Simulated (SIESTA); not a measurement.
# Mg: 7 runs along one coordinate

System: Mg (4 atoms in the cell).
Method: Kohn-Sham DFT of a periodic cell, LDA, PseudoDojo 0.4 standard, converted to PSML, no spin polarisation (SIESTA 5.4.2).

The 7 runs differ only in the geometry, by an even scaling of the cell at fixed fractional positions. The structure derives from a Materials Project entry.

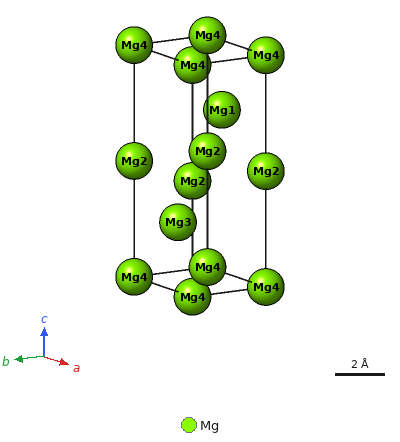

Figure 1. The structure of run 4 (spheres-only view of the cell of the calculation, seen at an oblique angle; atoms are numbered from 1 in the order of the input). An atom can appear more than once, as a periodic image.

### Input of run 4
```
SystemName                      Mg
SystemLabel                     Mg
NumberOfSpecies                 1
NumberOfAtoms                   4
%block ChemicalSpeciesLabel
  1  12 Mg
%endblock ChemicalSpeciesLabel

LatticeConstant                 1.0 Ang
%block LatticeVectors
     3.1768261656     0.0000000000     0.0000000000
    -1.5884130828     2.7512121628     0.0000000000
     0.0000000000     0.0000000000    10.3188620100
%endblock LatticeVectors
AtomicCoordinatesFormat         Fractional
%block AtomicCoordinatesAndAtomicSpecies
     0.6666666667     0.3333333333     0.7500000000  1  Mg
     0.0000000000     0.0000000000     0.5000000000  1  Mg
     0.3333333333     0.6666666667     0.2500000000  1  Mg
     0.0000000000     0.0000000000     0.0000000000  1  Mg
%endblock AtomicCoordinatesAndAtomicSpecies

%block kgrid.MonkhorstPack
   10   0   0  0.0
    0  10   0  0.0
    0   0   3  0.0
%endblock kgrid.MonkhorstPack
XC.Functional                   LDA
XC.Authors                      PW92
PAO.BasisSize                   DZP
PAO.EnergyShift                 0.003 Ry
Mesh.Cutoff                     800 Ry
OccupationFunction              FD
ElectronicTemperature           0.05 eV
MaxSCFIterations                120
SCF.MustConverge                false
SCF.Mixer.Method                Pulay
SCF.Mixer.Weight                0.25
SCF.Mixer.History               8
SCF.DM.Tolerance                5.0e-05
SCF.H.Tolerance                 1.0e-03 eV
WriteForces                     true
Charge.Mulliken                 end
BandLinesScale                  ReciprocalLatticeVectors
%block BandLines
    1    0.000000   0.000000   0.000000  \Gamma
   13    0.500000   0.000000   0.000000  M
    7    0.333333   0.333333   0.000000  K
   15    0.000000   0.000000   0.000000  \Gamma
    3    0.000000   0.000000   0.500000  A
   13    0.500000   0.000000   0.500000  L
    7    0.333333   0.333333   0.500000  H
   15    0.000000   0.000000   0.500000  A
    1    0.500000   0.000000   0.500000  L
    3    0.500000   0.000000   0.000000  M
    1    0.333333   0.333333   0.000000  K
    3    0.333333   0.333333   0.500000  H
%endblock BandLines
%block PAO.Basis
  Mg 4
  n=2 0 2
    2.614 0.000
  n=3 0 2
    8.196 0.000
  n=2 1 2
    2.949 0.000
  n=3 1 1
    8.196
%endblock PAO.Basis
```

Command:
```bash
siesta < Mg.fdf > Mg.out 2>&1
```

Run 6 has the same physical settings and fractional positions; its lattice vectors (Å) are:
```
   3.218631    0.000000    0.000000
  -1.609316    2.787416    0.000000
   0.000000    0.000000   10.454652
```

### Results, with one run withheld

```tsv
run	volume per atom (Å³)	free energy per atom, from the lowest run given (meV)	pressure (GPa)
1	21.194	13.86	3.02
2	21.645	6.73	2.06
3	22.096	2.18	1.19
4	22.547	0.00	0.37
5	22.998	0.02	−0.38
6	23.449	?	?
7	23.900	6.01	−1.72
```

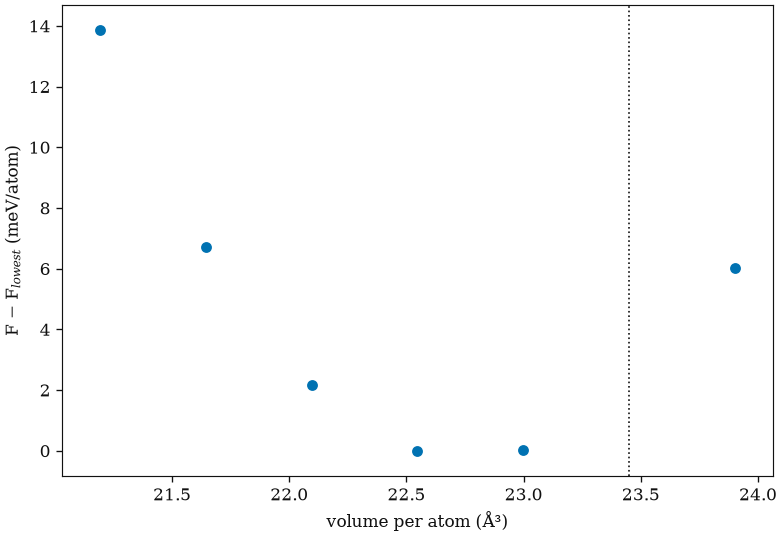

Figure 2. Free energy per atom of the runs given; the dotted line marks run 6.

Fit the runs given and predict run 6.

A cubic polynomial in V^(−2/3) (the Birch–Murnaghan form), fitted to the 6 runs given, misses them by under 0.01 meV per atom. With x = V^(−2/3) − 0.12597 Å⁻², it reads F = 0.59751 + 1147.2 x + 3.8398e+05 x² − 1.6502e+06 x³ (meV per atom). At run 6 it gives 2.08 meV per atom, and the run itself gives 2.07. The slope of the fit gives a pressure −dF/dV of −1.07 GPa there, and the run prints −1.07 GPa. The fit has its minimum at 22.767 Å³ per atom, where V d²F/dV² gives 37.9 GPa. Cell shape and fractional positions are held, so this is the stiffness under even scaling; the relaxed bulk modulus wasn't computed.

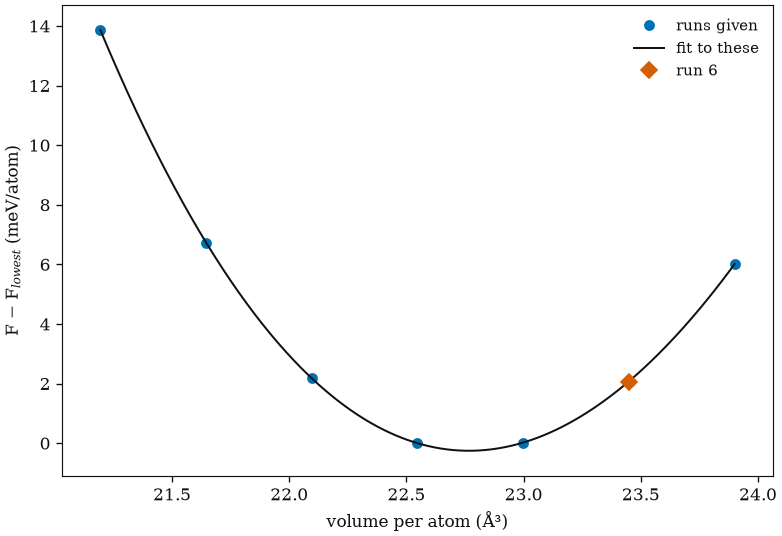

Figure 3. The fit and the withheld run.

### Some lines of the output (run 6)
```
[...]
outcell: Cell volume (Ang**3)        :     93.7956
stepf: Fermi-Dirac step function
siesta: Etot    =     -6450.694671
siesta: FreeEng =     -6450.713245
        iscf     Eharris(eV)        E_KS(eV)     FreeEng(eV)     dDmax    Ef(eV) dHmax(eV)
siesta: E_KS(eV) =            -6450.8122
siesta: E_KS - E_eggbox =     -6450.8122
siesta: Etot    =     -6450.812237
siesta: FreeEng =     -6450.829400
siesta:         Fermi =      -3.612426
siesta: Cell volume =         93.795646 Ang**3
    Orbital volume contribution        =           4.131100 eV
```

Notes: Points of doubt noted for this run: mulliken charges of long orbitals. With a small basis of atomic orbitals these values can differ much from converged plane-wave results.

Wall time of the runs with 4 atoms in the input: LDA single point (6 runs), 29 to 50 s each; LDA band structure, 47 s. They ran on one thread of Intel Xeon Platinum 8488C (Sapphire Rapids). Launch command of the longest: `siesta Mg.fdf > Mg.out 2>&1`. This isn't a like-for-like benchmark. The hosts were shared, so the times are rough.
